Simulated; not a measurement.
Geometry relaxation of Al2H3O4 (part 1 of 2)

- system: Al2H3O4, multiplicity 2
- method: UKS PBE0-D4/def2-TZVP

Figures and captions count atoms from 1; the log counts them from 0 in places.

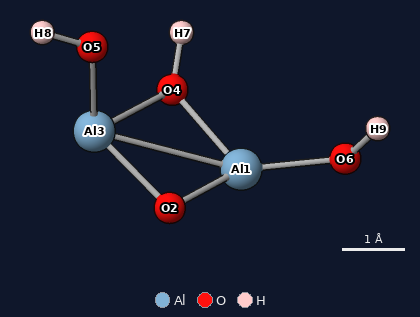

Figure 1. The structure as given in the input (ball-and-stick view, seen at a tilt; atoms are numbered from 1 in the order of the input). Sticks mark near contacts. Bond lengths as drawn: Al–Al 2.61 Å, Al–O 1.70 to 1.99 Å and H–O 0.95 to 0.96 Å.

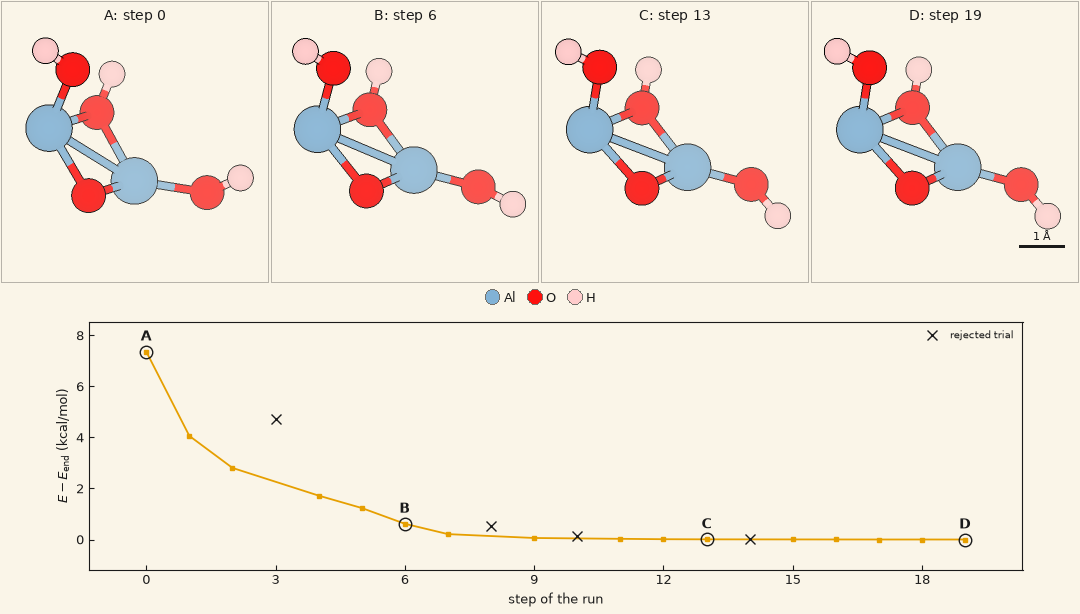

Figure 2. Frames of the relaxation (ball-and-stick view, seen at a tilt) above the curves, on which the letters mark them (the first geometry is step 0 here and step 1 in the log).

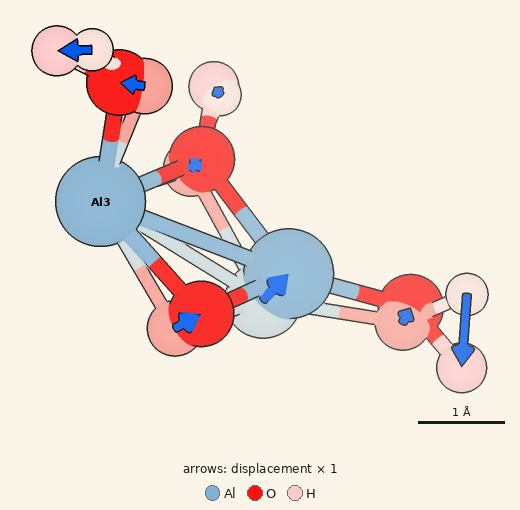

Figure 3. Start (faint) and end (solid) with the displacements as blue arrows, at true length (ball-and-stick view, seen at a tilt). The two geometries are laid on each other by the best rigid fit. Over 19 geometry steps the energy falls by 7.37 kcal/mol. The largest force component goes from 0.96 to 0.002 eV/Å. The line search rejected the trial steps at points 3, 8, 10, 14 (counted from 0) and went back. The largest move after the best rigid fit is that of H9, 0.94 Å. By element the largest moves are H 0.94 Å, Al 0.50 Å, O 0.39 Å. Among the contacts that change: Al3–O4 1.992 → 2.046 Å, Al1–O4 1.786 → 1.750 Å, Al1–O2 1.695 → 1.672 Å, O2–Al3 1.761 → 1.770 Å. Among the angles that change: Al3–Al1–O6 153.3° → 174.3°, Al3–O4–H7 123.4° → 129.7°, O2–Al1–O6 137.1° → 143.2°. (Atoms are counted from 1 in the order of the input.)

The input that produced these results follows, with the program's output.

## Input
```yaml
crystal:
  periodic: [false, false, false]
  atoms:
    - {symbol: Al, position_ang: [-0.266892, -0.609640, -0.069377]}
    - {symbol: O, position_ang: [0.743194, 0.131252, -1.211837]}
    - {symbol: Al, position_ang: [1.026755, 1.636896, -0.344629]}
    - {symbol: O, position_ang: [-0.017523, 0.728029, 1.088174]}
    - {symbol: O, position_ang: [0.004373, 3.000890, -0.626598]}
    - {symbol: O, position_ang: [-1.674160, -1.565535, -0.084145]}
    - {symbol: H, position_ang: [-0.630986, 1.185230, 1.663308]}
    - {symbol: H, position_ang: [0.391948, 3.845823, -0.848885]}
    - {symbol: H, position_ang: [-2.517822, -1.310854, -0.448641]}
basis:
  gaussian: {orbitals: def2-TZVP}
magnetization: {spin_polarized: true, initial_magnetization: 1}
hamiltonian: {xc: pbe0, dispersion: d4}
relax: {f_tol: 0.005, max_steps: 200}
```

Launched with:
```bash
dft run in.yaml --threads 4 --pin off --events-out ev --progress --plain --max-ram 46080MiB --backend cuda --devices 0, --max-vram 37GiB
```

## What the program printed
```
Functional definition: PBE0
  name "PBE0"
  cite "Adamo & Barone, J. Chem. Phys. 110, 6158 (1999) doi:10.1063/1.478522"
  cite "Perdew, Burke & Ernzerhof, Phys. Rev. Lett. 77, 3865 (1996) doi:10.1103/PhysRevLett.77.3865"
  parent pbe
  parameter a = 0.25
  parameter kappa = 0.804
  parameter beta = 0.06672455060314922
  exchange = (1 - a)*pbe_x(kappa = kappa, mu = beta*pi^2/3) + a*exact_x
  correlation = pbe_c(beta = beta)
1294 factors; their error is unknown
mean field evaluation 1: about -21405.7668 eV, gradient 7.9e1 eV
mean field evaluation 2: about -21343.9604 eV, gradient 1.4e2 eV
mean field evaluation 4: about -21425.7524 eV, gradient 1.3e1 eV
mean field evaluation 8: about -21426.3132 eV, gradient 1.7e-1 eV
mean field evaluation 16: about -21426.3563 eV, gradient 7.8e-4 eV
mean field -21426.35630880 eV, -787.4040710423 hartree, gradient 1.4e-5 eV, S^2 0.751534; 0 other end points of the search recorded, 0 dependent functions left out
the calculation of the forces begins
reference -21426.35634513 eV, -787.4040723776 hartree; 31, 30 occupied and 185, 186 virtual orbitals, 1294 factors
relax step   1: F+E_penalty+E_count = -21426.52674105 eV  Δ(F+E_penalty+E_count) = +0.000e0 eV  max|allowed force component| = 9.617e-1 eV/Å  Δτ_max = 0.0000 Å  (35 SCF iters, accepted)
these checks for a lower state are left out or cut short: starts, cluster_reference, orbital_swaps, neighbouring_geometries, increment
1294 factors; their error is unknown
mean field -21426.50028560 eV, -787.4093620923 hartree, gradient 4.2e-5 eV, S^2 0.751348; 0 other end points of the search recorded, 0 dependent functions left out
[... from here on the field's lines of each further geometry are left out, up to the last ...]
relax step   2: F+E_penalty+E_count = -21426.67006299 eV  Δ(F+E_penalty+E_count) = -1.433e-1 eV  max|allowed force component| = 5.424e-1 eV/Å  Δτ_max = 0.1706 Å  (35 SCF iters, accepted)
relax step   3: F+E_penalty+E_count = -21426.72447384 eV  Δ(F+E_penalty+E_count) = -5.441e-2 eV  max|allowed force component| = 9.150e-1 eV/Å  Δτ_max = 0.1839 Å  (34 SCF iters, accepted)
relax step   4: F+E_penalty+E_count = -21426.64093876 eV  Δ(F+E_penalty+E_count) = +8.354e-2 eV  max|allowed force component| = 1.487e0 eV/Å  Δτ_max = 0.1450 Å  (39 SCF iters, rejected (line search))
relax step   5: F+E_penalty+E_count = -21426.77156143 eV  Δ(F+E_penalty+E_count) = -4.709e-2 eV  max|allowed force component| = 4.835e-1 eV/Å  Δτ_max = 0.0696 Å  (35 SCF iters, accepted)
relax step   6: F+E_penalty+E_count = -21426.79264519 eV  Δ(F+E_penalty+E_count) = -2.108e-2 eV  max|allowed force component| = 2.060e-1 eV/Å  Δτ_max = 0.1000 Å  (34 SCF iters, accepted)
relax step   7: F+E_penalty+E_count = -21426.81940737 eV  Δ(F+E_penalty+E_count) = -2.676e-2 eV  max|allowed force component| = 2.101e-1 eV/Å  Δτ_max = 0.1500 Å  (33 SCF iters, accepted)
relax step   8: F+E_penalty+E_count = -21426.83701336 eV  Δ(F+E_penalty+E_count) = -1.761e-2 eV  max|allowed force component| = 4.032e-1 eV/Å  Δτ_max = 0.2000 Å  (35 SCF iters, accepted)
relax step   9: F+E_penalty+E_count = -21426.82346881 eV  Δ(F+E_penalty+E_count) = +1.354e-2 eV  max|allowed force component| = 4.411e-1 eV/Å  Δτ_max = 0.1598 Å  (34 SCF iters, rejected (line search))
relax step  10: F+E_penalty+E_count = -21426.84358507 eV  Δ(F+E_penalty+E_count) = -6.572e-3 eV  max|allowed force component| = 1.564e-1 eV/Å  Δτ_max = 0.0767 Å  (33 SCF iters, accepted)
relax step  11: F+E_penalty+E_count = -21426.84085159 eV  Δ(F+E_penalty+E_count) = +2.733e-3 eV  max|allowed force component| = 1.690e-1 eV/Å  Δτ_max = 0.0470 Å  (35 SCF iters, rejected (line search))
relax step  12: F+E_penalty+E_count = -21426.84500769 eV  Δ(F+E_penalty+E_count) = -1.423e-3 eV  max|allowed force component| = 8.922e-2 eV/Å  Δτ_max = 0.0234 Å  (35 SCF iters, accepted)
relax step  13: F+E_penalty+E_count = -21426.84566750 eV  Δ(F+E_penalty+E_count) = -6.598e-4 eV  max|allowed force component| = 5.373e-2 eV/Å  Δτ_max = 0.0237 Å  (35 SCF iters, accepted)
relax step  14: F+E_penalty+E_count = -21426.84588631 eV  Δ(F+E_penalty+E_count) = -2.188e-4 eV  max|allowed force component| = 2.792e-2 eV/Å  Δτ_max = 0.0077 Å  (35 SCF iters, accepted)
relax step  15: F+E_penalty+E_count = -21426.84494693 eV  Δ(F+E_penalty+E_count) = +9.394e-4 eV  max|allowed force component| = 1.046e-1 eV/Å  Δτ_max = 0.0153 Å  (36 SCF iters, rejected (line search))
relax step  16: F+E_penalty+E_count = -21426.84602281 eV  Δ(F+E_penalty+E_count) = -1.365e-4 eV  max|allowed force component| = 1.544e-2 eV/Å  Δτ_max = 0.0075 Å  (35 SCF iters, accepted)
relax step  17: F+E_penalty+E_count = -21426.84610547 eV  Δ(F+E_penalty+E_count) = -8.266e-5 eV  max|allowed force component| = 1.026e-2 eV/Å  Δτ_max = 0.0110 Å  (34 SCF iters, accepted)
relax step  18: F+E_penalty+E_count = -21426.84615675 eV  Δ(F+E_penalty+E_count) = -5.128e-5 eV  max|allowed force component| = 2.400e-2 eV/Å  Δτ_max = 0.0207 Å  (34 SCF iters, accepted)
relax step  19: F+E_penalty+E_count = -21426.84615713 eV  Δ(F+E_penalty+E_count) = -3.786e-7 eV  max|allowed force component| = 1.018e-2 eV/Å  Δτ_max = 0.0029 Å  (28 SCF iters, accepted)
the calculation of the forces begins
reference -21426.67713386 eV, -787.4158611461 hartree; 31, 30 occupied and 185, 186 virtual orbitals, 1294 factors
relax step  20: F+E_penalty+E_count = -21426.84617303 eV  Δ(F+E_penalty+E_count) = -1.590e-5 eV  max|allowed force component| = 2.035e-3 eV/Å  Δτ_max = 0.0022 Å  (28 SCF iters, accepted)
1294 factors; their error is unknown
mean field evaluation 160: about -21426.1229 eV, gradient 1.3e1 eV
mean field -21426.67709765 eV, -787.4158598153 hartree, gradient 2.5e-5 eV, S^2 0.751294; 1 other end points of the search recorded, 0 dependent functions left out
the calculation of the forces begins
reference -21426.67713386 eV, -787.4158611461 hartree; 31, 30 occupied and 185, 186 virtual orbitals, 1294 factors
Total energy: -21426.84620925 eV, -787.4220745518 hartree
Atom 0 at    -0.675233    -0.335858    -0.179902 Å, force     0.000035    -0.000609    -0.002035 eV/Å
Atom 1 at     0.374144     0.258331    -1.337870 Å, force    -0.000825    -0.001818     0.000263 eV/Å
Atom 2 at     1.019429     1.627728    -0.421242 Å, force    -0.000280    -0.001367     0.000496 eV/Å
Atom 3 at    -0.168693     0.818420     1.034150 Å, force    -0.000085     0.001287     0.001058 eV/Å
Atom 4 at     0.268100     3.163061    -0.606087 Å, force     0.000084     0.000479    -0.000087 eV/Å
Atom 5 at    -1.826668    -1.516346     0.106716 Å, force    -0.000047    -0.000154     0.001129 eV/Å
Atom 6 at    -0.575075     1.235269     1.793499 Å, force     0.000485    -0.000036     0.000365 eV/Å
Atom 7 at     0.791060     3.950051    -0.749297 Å, force     0.000089     0.001897    -0.000158 eV/Å
Atom 8 at    -2.148178    -2.158565    -0.522598 Å, force     0.000545     0.000319    -0.001031 eV/Å
Dipole moment:    -0.374193    -0.302243     0.357038 e Å
```

## Trajectory as extended XYZ (Å, eV, eV/Å), 20 frames, from step=1 to step=20
```
9
Properties=species:S:1:pos:R:3:forces:R:3 step=1 energy=-21426.52674
Al   -0.2669   -0.6096   -0.0694   -0.9617   0.8476  -0.7090
O     0.7432    0.1313   -1.2118   -0.1012  -0.6410   0.3921
Al    1.0268    1.6369   -0.3446    0.0352   0.2312   0.0197
O    -0.0175    0.7280    1.0882    0.1608  -0.3766  -0.0693
O     0.0044    3.0009   -0.6266    0.0750  -0.1367   0.0374
O    -1.6742   -1.5655   -0.0841    0.8927   0.0569   0.3239
H    -0.6310    1.1852    1.6633   -0.0837  -0.0175   0.1024
H     0.3919    3.8458   -0.8489   -0.0108   0.0262  -0.0128
H    -2.5178   -1.3109   -0.4486   -0.0063   0.0097  -0.0844
9
Properties=species:S:1:pos:R:3:forces:R:3 step=2 energy=-21426.67006
Al   -0.3848   -0.4943   -0.1133   -0.2944   0.1376  -0.3635
O     0.7517    0.1297   -1.2037   -0.5424  -0.2468   0.4665
Al    1.0384    1.6446   -0.3419    0.4045   0.2255   0.0346
O    -0.0038    0.7469    1.1145   -0.2329  -0.2743  -0.2204
O     0.0264    3.0110   -0.6343   -0.0152  -0.1026   0.0188
O    -1.6829   -1.5892   -0.0728    0.1297   0.4601  -0.0397
H    -0.5684    1.2032    1.7451    0.0604  -0.0803  -0.0812
H     0.4182    3.8508   -0.8702   -0.0199  -0.0006  -0.0064
H    -2.5359   -1.4606   -0.5060    0.5102  -0.1185   0.1912
9
Properties=species:S:1:pos:R:3:forces:R:3 step=3 energy=-21426.72447
Al   -0.4849   -0.4191   -0.1524   -0.0359  -0.2152  -0.1171
O     0.6716    0.1604   -1.2333   -0.3904   0.0199   0.3018
Al    1.0679    1.6471   -0.3490    0.1921  -0.0298  -0.0121
O    -0.0381    0.7753    1.0892   -0.3302  -0.1720  -0.0833
O     0.0927    3.0475   -0.5967    0.0300   0.0015  -0.0137
O    -1.6674   -1.6317   -0.0225   -0.4667   0.5447  -0.4039
H    -0.5739    1.2325    1.7453    0.1271  -0.0813  -0.1330
H     0.5028    3.8729   -0.8533   -0.0411  -0.0136   0.0013
H    -2.5118   -1.6429   -0.5099    0.9150  -0.0541   0.4600
9
Properties=species:S:1:pos:R:3:forces:R:3 step=4 energy=-21426.64094 accepted=F
Al   -0.4990   -0.3853   -0.1655   -0.0163  -0.0237   0.0402
O     0.5575    0.1837   -1.2635    1.3041   0.7289  -1.0077
Al    1.1308    1.6263   -0.3778   -0.6109  -0.1623  -0.1605
O    -0.1109    0.7400    1.0468    0.2621   0.8944   1.0710
O     0.1434    3.0350   -0.5824    0.2590  -0.0181  -0.0107
O    -1.6324   -1.5264    0.0708   -1.4868  -1.1085  -0.0055
H    -0.6595    1.1604    1.7130    0.1999  -0.0206  -0.0710
H     0.5223    3.8776   -0.8328   -0.0214  -0.0632   0.0284
H    -2.3934   -1.6692   -0.4913    0.1104  -0.2270   0.1158
```

Run time: the PBE0-D4/def2-TZVP relaxation behind this (9 atoms in its input) needed 42 s (wall time) on one NVIDIA H100 GPU, with 4 threads of AMD EPYC 7R13. The host and GPU were shared, and the program was a development build.
